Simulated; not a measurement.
## KAsF6 (R-3):Se_F, thermodynamic levels from a 64-atom cell

Aim: at which Fermi levels does Se_F in KAsF6 (R-3) change its charge? The model is a cell of 64 host atoms with 1 F taken out and 1 Se put in.

Calculated with an electronic-structure code; place-levels on PBEsol runs: charge-transition levels and formation energies with image-charge correction and potential alignment at the atomic sites.

## 1. The structure

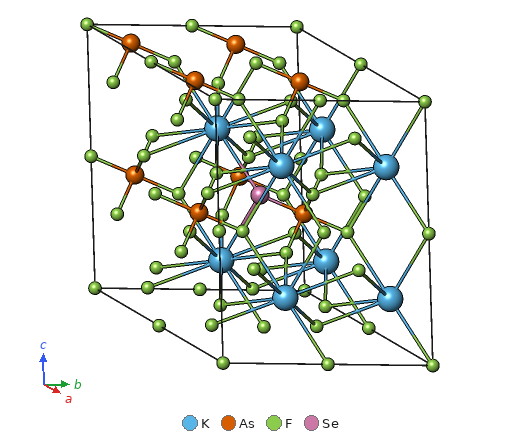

The cell as given, slightly off an axis (potassium blue, arsenic orange, fluorine green, selenium pink). Bonds to atoms that aren't drawn are left out. Some periodic images of atoms are drawn too.

The cell holds 64 atoms: 8 K, 8 As, 47 F and 1 Se. Its edges and angles: a = 9.871 Å, b = 9.871 Å, c = 9.871 Å, α = 98.2°, β = 98.2°, γ = 98.2°. It derives from KAsF6 (space group R-3). Nearest the centre at fractional (0.388, 0.361, 0.538): Se14 at 0.00 Å, As58 at 1.75 Å, F23 at 2.46 Å, F37 at 2.46 Å, F32 at 2.50 Å, F43 at 2.50 Å, K9 at 2.91 Å, F11 at 2.93 Å.

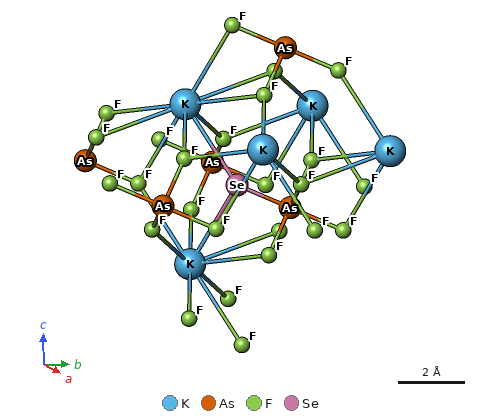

The atoms within 5 Å of the centre.

Coordinates:

```xyz
64
Lattice="7.4595 4.3068 4.8216 -7.4595 4.3068 4.8216 0.0000 -8.6135 4.8216" Properties=species:S:1:pos:R:3 pbc="T T T"
K     0.0000    0.0000    3.6162
As    0.0000    0.0000    0.0000
F    -2.4125    1.6239    3.4377
F    -0.2001   -2.9012    3.4377
F    -2.6126   -1.2774    3.7947
F     0.2001    2.9012    3.7947
F     2.4125   -1.6239    3.7947
F     2.6126    1.2774    3.4377
K     0.0000   -4.3068    6.0271
As    0.0000   -4.3068    2.4108
F    -2.4125   -2.6829    5.8485
F    -0.2001   -7.2080    5.8485
F    -2.6126   -5.5841    6.2056
Se    0.2001   -1.4055    6.2056
F     2.4125   -5.9306    6.2056
F     2.6126   -3.0294    5.8485
K    -3.7298    2.1534    6.0271
As   -3.7298    2.1534    2.4108
F    -6.1423    3.7773    5.8485
F    -3.9298   -0.7478    5.8485
F    -6.3423    0.8760    6.2056
F    -3.5297    5.0546    6.2056
F    -1.3173    0.5295    6.2056
F    -1.1172    3.4307    5.8485
K    -3.7298   -2.1534    8.4379
As   -3.7298   -2.1534    4.8216
F    -6.1423   -0.5295    8.2594
F    -3.9298   -5.0546    8.2594
F    -6.3423   -3.4307    8.6164
F    -3.5297    0.7478    8.6164
F    -1.3173   -3.7773    8.6164
F    -1.1172   -0.8760    8.2594
K     3.7298    2.1534    6.0271
As    3.7298    2.1534    2.4108
F     1.3173    3.7773    5.8485
F     3.5297   -0.7478    5.8485
F     1.1172    0.8760    6.2056
F     3.9298    5.0546    6.2056
F     6.1423    0.5295    6.2056
F     6.3423    3.4307    5.8485
K     3.7298   -2.1534    8.4379
As    3.7298   -2.1534    4.8216
F     1.3173   -0.5295    8.2594
F     3.5297   -5.0546    8.2594
F     1.1172   -3.4307    8.6164
F     3.9298    0.7478    8.6164
F     6.1423   -3.7773    8.6164
F     6.3423   -0.8760    8.2594
K     0.0000    4.3068    8.4379
As    0.0000    4.3068    4.8216
F    -2.4125    5.9306    8.2594
F    -0.2001    1.4055    8.2594
F    -2.6126    3.0294    8.6164
F     0.2001    7.2080    8.6164
F     2.4125    2.6829    8.6164
F     2.6126    5.5841    8.2594
K     0.0000    0.0000   10.8487
As    0.0000    0.0000    7.2325
F    -2.4125    1.6239   10.6702
F    -0.2001   -2.9012   10.6702
F    -2.6126   -1.2774   11.0272
F     0.2001    2.9012   11.0272
F     2.4125   -1.6239   11.0272
F     2.6126    1.2774   10.6702
```

Known beforehand: the electronic dielectric constant, (1.98, 1.98, 2.03), and the static one, (8.00, 8.00, 5.61), from a response run on this crystal (DFPT, PBEsol) at that run's own cell.

The cell's shortest repeat is 9.9 Å.

## 2. The runs of each charge state

Levels follow from differences of total energies between charge states, each relaxed by itself.

Each atom starts 0.05 Å or so off its site in a random direction. Forces are taken at one point at (¼, ¼, ¼). The cell holds 1 electron more than the neutral one, with a uniform background that keeps it neutral on the whole.

The sampling was tested on the host first: at the k-points planned (1x1x1 shifted 0.25 0.25 0.25) its energy lies 0.000 eV an atom from the dense-mesh value, under the bound of 0.02 eV set for this test; that bounds the host's error, not the defect's.

One of the inputs; charge, spin and start change from state to state.

Contents of qm1.relax/input.yaml:

```yaml
crystal:
  lattice:
    - [3.72977323, 2.15338558, 2.41082324]
    - [-3.72977323, 2.15338558, 2.41082324]
    - [0.0, -4.30677116, 2.41082324]
  atoms:
    - { symbol: K, position: [0.5, 0.5, 0.5] }
    - { symbol: As, position: [0.0, 0.0, 0.0] }
    - { symbol: F, position: [0.27758829, 0.92441315, 0.22395147] }
    - { symbol: F, position: [0.22395147, 0.27758829, 0.92441315] }
    - { symbol: F, position: [0.07558685, 0.77604853, 0.72241171] }
    - { symbol: F, position: [0.77604853, 0.72241171, 0.07558685] }
    - { symbol: F, position: [0.72241171, 0.07558685, 0.77604853] }
    - { symbol: F, position: [0.92441315, 0.22395147, 0.27758829] }
  supercell: [2, 2, 2]
  defects: [{ substitution: { at: 13, symbol: Se } }]
total_charge: -1
basis:
  ecutwfc: 420
  xc_grid: 2
hamiltonian:
  xc: pbesol
kpoints:
  mp_grid: { grid: [1, 1, 1], shift: [0.25, 0.25, 0.25] }
scf:
  occupations: { method: fixed }
  max_iter: 100
output:
  forces: true
  charged_corrections: { epsilon: [1.98, 1.98, 2.03], static_epsilon: [8.0, 8.0, 5.61] }
relax:
  f_tol: 0.02
  max_steps: 80
  random_displacement: { amplitude: 0.05, seed: 2511 }
checkpoint:
  write: "../qm1.relax.run"
  compress: false
  write_wavefunctions: true
  write_every: 100000
```

Launch:

```bash
$ dft run input.yaml --threads 4 --pin off --max-ram 7536MiB --backend cpu --events-out ev --progress --plain --runs-dir out
```

The relaxed structure is kept and the sampling changed to a 2×2×2 shifted mesh.

The run of this state that the levels use, under PBEsol:

Contents of qm1.point/input.yaml:

```yaml
crystal:
  checkpoint: "../qm1.relax.run"
  host: checkpoint
total_charge: -1
basis:
  ecutwfc: 420
  xc_grid: 2
hamiltonian:
  xc: pbesol
kpoints:
  mp_grid: { grid: [2, 2, 2], shift: [0.5, 0.5, 0.5] }
scf:
  occupations: { method: fermi_dirac, width: 0.01 }
  max_iter: 100
output:
  forces: true
  eigenvalues: true
  charged_corrections:
    epsilon: [1.98, 1.98, 2.03]
    static_epsilon: [8.0, 8.0, 5.61]
    defect_position: [0.388024, 0.361206, 0.537793]
  eigenstates: { localisation: true }
  populations: true
  band_densities: [{ bands: [v1, v1] }, { bands: [c1, c1] }]
  write_density: true
  write_potential: true
  volumetric_format: npy
checkpoint:
  read: "../qm1.relax.run"
  write: "../qm1.point.run"
  compress: false
  write_wavefunctions: false
  write_every: 100000
```

Relaxations under PBEsol at one point at (¼, ¼, ¼); times on 4 threads of Intel Xeon 6975P-C (Granite Rapids), shared host:

```csv
charge,moment (μB),occupations,outcome,steps,largest displacement against the far atoms (Å),time
−1,0,fixed,converged,14,0.51,2.3 min
0,1,fixed,converged,12,0.44,3.6 min
```

Single points under PBEsol at a 2×2×2 shifted mesh; times on 4 threads of Intel Xeon 6975P-C (Granite Rapids), shared host:

```csv
charge,moment (μB),occupations,outcome,time
−1,0,fermi-dirac,converged,54 s
0,1,fermi-dirac,converged,1.9 min
```

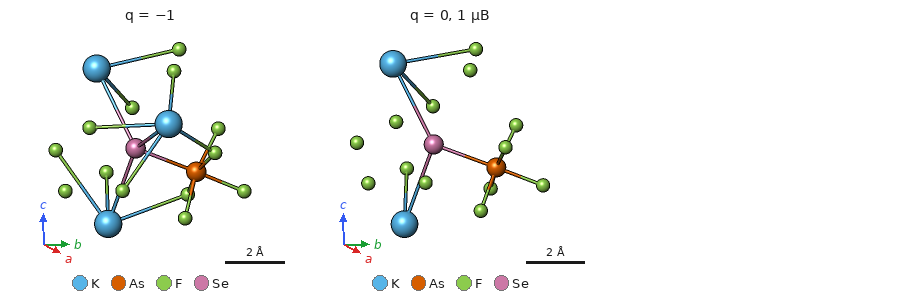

The structures near the centre after relaxation with PBEsol, by charge. Bonds to atoms that aren't drawn are left out.

Distances (Å) from Se14 to the nearest atoms after relaxation with PBEsol:

```csv
charge,moment (μB),1.,2.,3.,4.,5.,6.
−1,0,As 2.25,F 2.88,F 2.99,F 3.04,F 3.05,F 3.09
0,1,As 2.34,F 2.79,F 2.86,F 2.90,F 2.95,F 2.98
```

## 3. Levels against the band edges, PBEsol

A charged cell interacts with its images and the background, and its potential has another zero than the host's. place-levels removes the first by a point-charge model, screened by the static dielectric constant since the ions have relaxed around the charge, and the second by comparing potentials at atoms far from the defect.

The host is a run of the defect-free crystal in the same cutoffs, grids and k-points, so that basis and sampling errors cancel in part in the differences. The host is run in a cell of 8 atoms on a matching mesh. Its band edges are searched through the zone by a band path, so the gap is smaller than, or equal to, that on the mesh. Chemical potentials are energies per atom of F (F2 molecule) and Se (trigonal (grey) selenium), run with the same functional and cutoff.

Contents of levels.point.yaml:

```yaml
host:
  run: host.point.run
states: [qm1.point.run, q0_M1.point.run]
geometry_from:
  qm1.point.run: qm1.relax.run
  q0_M1.point.run: q0_M1.relax.run
  host.point.run: host.relax.run
chemical_potentials:
  F:
    energy: -797.642924
    dataset: <sha256 of the dataset>
  Se:
    energy: -5424.207155
    dataset: <sha256 of the dataset>
epsilon: [1.98, 1.98, 2.03]
static_epsilon: [8.0, 8.0, 5.61]
vertical:
  - { from: qm1.point.run, to: qm1.point_neutral.run }
```

Launch:

```bash
$ dft place-levels levels.point.yaml -- --threads 4 --pin off --max-ram 7536MiB
```

Numbers of over 12 decimals in the logs are rounded to 6 here.

The log of the run:

```text
(0/-1) 4.067 eV above the valence edge, 1.239 eV under the conduction edge
formation energy of charge 0: +4.979 eV with the Fermi level at the valence edge
formation energy of charge -1: +9.046 eV with the Fermi level at the valence edge
vertical -1 to 0: no energy, since no alignment is typed
  the change from vertical[0].from (qm1.point.run) to vertical[0].to (qm1.point_neutral.run): by its potential at epsilon [1.98, 1.98, 2.03] it stands at 0.432 0.366 0.532, with an rms radius of about 1.7 Å (1.0 1.2 0.5 Å across the planes of the cell's [...]
  edges by pbesol, gap 5.306 eV; the host is sampled to repeats of 25.86 Å
  the defect's cells are sampled to repeats of 25.86 Å, like sampling
  charge 0: +0.000 eV for its dipole among its images, +0.016 omitted
  charge -1: -93693.7808 eV with its correction of +0.086 eV, at epsilon [8, 8, 5.61], aligned at sites: +0.2090 eV, mean over 34 atomic sites at or beyond 4.94 Å from the defect at [0.3880, 0.3612, 0.5378], with +0.004840 for the charge's moments and without [...]
  of states[1] (q0_M1.point.run): its displacements don't fall off away from the defect: farther atoms stand 0.099 Å off the host's places. [...]
```

Elapsed: 0.17 s, on 4 threads of Intel Xeon 6975P-C (Granite Rapids), shared host.

Levels between the charges placed, in eV above the valence top:

```csv
,gap (eV),(0/−1)
PBEsol,5.31,4.07
```

Corrections by state:

```csv
charge,moment (μB),image terms and alignment (eV),band filling (eV),ε used,"over the lowest of its charge, as the program ranks them, band filling apart (eV)"
0,1.0,0.000,-,-,0.000
−1,0.0,0.086,-,"principal values (5.61, 8.00, 8.00)",0.000
```

The charged structures listed were also run neutral, and place-levels reads from each pair, by the potential or the spins, how wide the charge is by which they differ; that can be the carrier of either run.

```csv
charge,rms radius (Å),spread where it is widest against the cell (Å),wide from (Å),reading
−1,1.7,1.21,1.67,narrow
```

The neutral runs of these pairs need not share the spin of the lowest neutral state, and very wide values only mean spread over the cell.

From the program's caveats on the states, each cut to its opening words:

- charge 0 (1 μB): its displacements don't fall off away from the defect: farther atoms stand 0.099 Å off the host's places
- charge 0 (1 μB): flagged: stability check not made

Chemical potentials of the elements' reference phases, run alike. Formation energy by charge state (elemental references; gap 5.31 eV):

```csv
charge,at valence top (eV),at conduction bottom (eV),correction included (eV)
0,4.98,4.98,0.00
−1,9.05,3.74,0.09
```

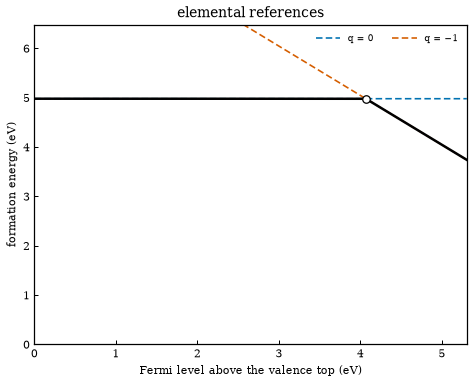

Formation energy against Fermi level; the thick line follows the lowest charge state and circles mark the transition levels.

## 4. Effect of the sampling

The relaxations' own energies give the levels at their sampling, for comparison.

Contents of levels.relax_mesh.yaml:

```yaml
host:
  run: host.relax.run
states: [qm1.relax.run, q0_M1.relax.run]
chemical_potentials:
  F:
    energy: -797.642924
    dataset: <sha256 of the dataset>
  Se:
    energy: -5424.207155
    dataset: <sha256 of the dataset>
```

Launch:

```bash
$ dft place-levels levels.relax_mesh.yaml -- --threads 4 --pin off --max-ram 7536MiB
```

The log of the run:

```text
(0/-1) 4.065 eV above the valence edge, 1.241 eV under the conduction edge
formation energy of charge 0: +4.978 eV with the Fermi level at the valence edge
formation energy of charge -1: +9.043 eV with the Fermi level at the valence edge
  edges by pbesol, gap 5.306 eV; the host is sampled to repeats of 14.92 Å
[... the lines on each state left out ...]
```

Elapsed: 0.07 s, on 4 threads.

Levels between neighbouring charges, in eV above the valence top:

```csv
,gap (eV),(0/−1)
"one point at (¼, ¼, ¼)",5.31,4.07
a 2×2×2 shifted mesh,5.31,4.07
```

Going from one point at (¼, ¼, ¼) to a 2×2×2 shifted mesh moves the levels that carry no band-filling term by up to 0.00 eV and formation energies against the elements by up to 0.00 eV.

## 5. A changed set-up

The levels are placed again with one choice changed, to see how much they rest on it.

levels.try0.yaml is levels.point.yaml with these lines changed:

```diff
-epsilon: [1.98, 1.98, 2.03]
-static_epsilon: [8.0, 8.0, 5.61]
+epsilon: 2.66
+static_epsilon: 9.45
```

Launch:

```bash
$ dft place-levels levels.try0.yaml -- --threads 4 --pin off --max-ram 7536MiB
```

The log of the run:

```text
(0/-1) 4.020 eV above the valence edge, 1.286 eV under the conduction edge
formation energy of charge 0: +4.979 eV with the Fermi level at the valence edge
formation energy of charge -1: +8.999 eV with the Fermi level at the valence edge
vertical -1 to 0: no energy, since no alignment is typed
  edges by pbesol, gap 5.306 eV; the host is sampled to repeats of 25.86 Å
[... the lines on each state left out ...]
```

The job ended after 0.18 s (4 threads of Intel Xeon 6975P-C (Granite Rapids), shared host).

The change: single dielectric constants in place of the tensors, a third over their means.

Levels in eV above the valence top; the changed ones are not the defect's:

```csv
,gap (eV),(0/−1)
changed,5.31,4.02
as set up,5.31,4.07
```

The largest shift is 0.05 eV.

## 6. Results

```
gap of the host                                                             : 5.31 eV (PBEsol)
level (0/minus 1)                                                           : 4.07 eV above the valence top
lowest of the charges placed, just above the valence top (0.02 eV)          : 0
lowest of the charges placed, just below the conduction bottom (0.02 eV)    : −1
lowest formation energy at mid-gap of the charges run, elemental references : 4.98 eV
```

**Reading.** Of the charges placed (−1 and 0), the lowest changes at 4.07 eV (0/−1) above the valence top, in a gap of 5.31 eV. Charges above 0 and below −1 were not placed, so these runs say nothing of levels that involve them. States placed: 0 at 1 μB; −1 at 0 μB. Other spin states or structures, where not listed, weren't placed. Se is taken at its element; compounds, which aren't counted here, bound the chemical potentials and would shift these formation energies. Going from one point at (¼, ¼, ¼) to a 2×2×2 shifted mesh moves the levels that carry no band-filling term by up to 0.00 eV and formation energies against the elements by up to 0.00 eV. Keep in mind: PBEsol makes the gap too small and tends to spread out bound carriers; where a gas molecule sets a chemical potential or the host's formation energy, its binding is uncorrected.

[Logs are printed without paths, hosts, clocks, repeated set-up lines and the standing remarks that a program may print on its own settings, such as how far it seeks lower states.]

[Hosts, paths, dates, database ids (printed as entryN), source tags and the programs' standing remarks are cut or masked in the printed files.]

[Where a table of states has a column of steps, it counts the stored structures, which are thinned; the runs took as many ionic steps or more.]

[A defect's name tells the site on which it was built; relaxed atoms can leave that site.]

[For some hosts the program warned that the k-mesh of the response run may be too coarse for force constants and the static dielectric constant; such warnings are not shown here.]
